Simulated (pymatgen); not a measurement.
# The Debye–Waller factor in a powder pattern: LiV₂O₄

LiV₂O₄ (space group P2/m, No. 10); a = 5.036 Å, b = 3.021 Å, c = 5.282 Å and β = 109.1° (computed by DFT). The lines were computed for X-rays of 1 Å by kinematic theory, once with the atoms at rest and then with B factors that average 1.27 Å², 2.54 Å² and 5.08 Å². Each pattern is scaled to its strongest line; the right panel compares each line with its height for atoms at rest, relative to the line at the lowest angle.

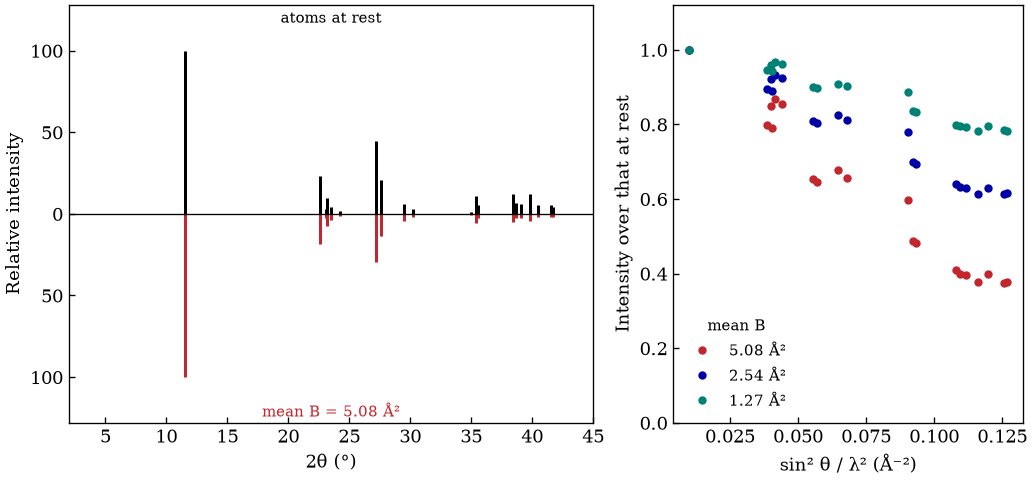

Thermal motion leaves every line where it is and weakens it by exp(−2B sin² θ/λ²), the more the higher the angle. (310) at 41.71°, the line at the highest angle that all runs share, keeps 38 % of its intensity when B averages 5.08 Å², measured against (001) at 11.49°. The formula with that mean B gives 31 %. The difference comes from the atoms' unlike B factors, which weigh differently in each line. Whether LiV₂O₄ takes this structure at room conditions isn't tested here.

Wall times of the underlying runs (pymatgen, X-ray powder pattern, LiV2O4): 4 runs, 1.5 to 1.6 s each, on 1 thread of Arm Neoverse V1, shared host.
